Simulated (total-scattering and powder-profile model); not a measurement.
# G(r) of Cr₂FeO₄ with X-rays and with neutrons

Cr₂FeO₄, tetragonal, space group I4₁22 (No. 98), with a = 5.969 Å and c = 8.280 Å (computed by DFT). Both functions were computed from this structure, cut at Q = 25 Å⁻¹.

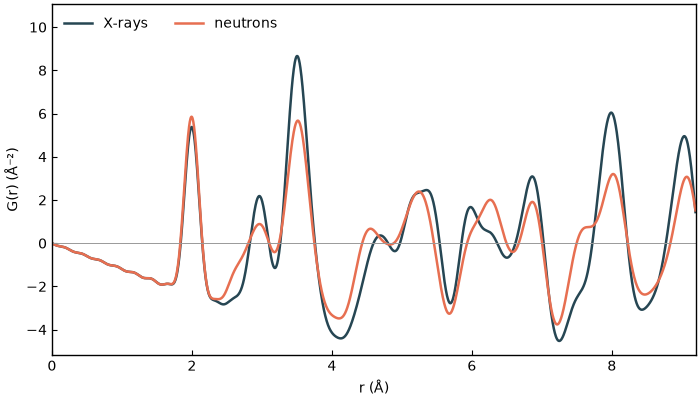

Every pair of atoms contributes at the same distance to both curves, but not with the same weight, since it counts by the product of what both atoms scatter. Cr–Cr pairs, nearest at 2.95 Å, have a weight of 2.51 with X-rays and 0.41 with neutrons (1 would be a pair of average scatterers). X-rays weigh atoms by their electrons (Fe 26, Cr 24 and O 8), neutrons by nuclear scattering lengths (Fe 9.4 fm, Cr 3.6 fm and O 5.8 fm). The structure is taken as given: this run doesn't tell whether it is the form that the compound takes at room conditions.
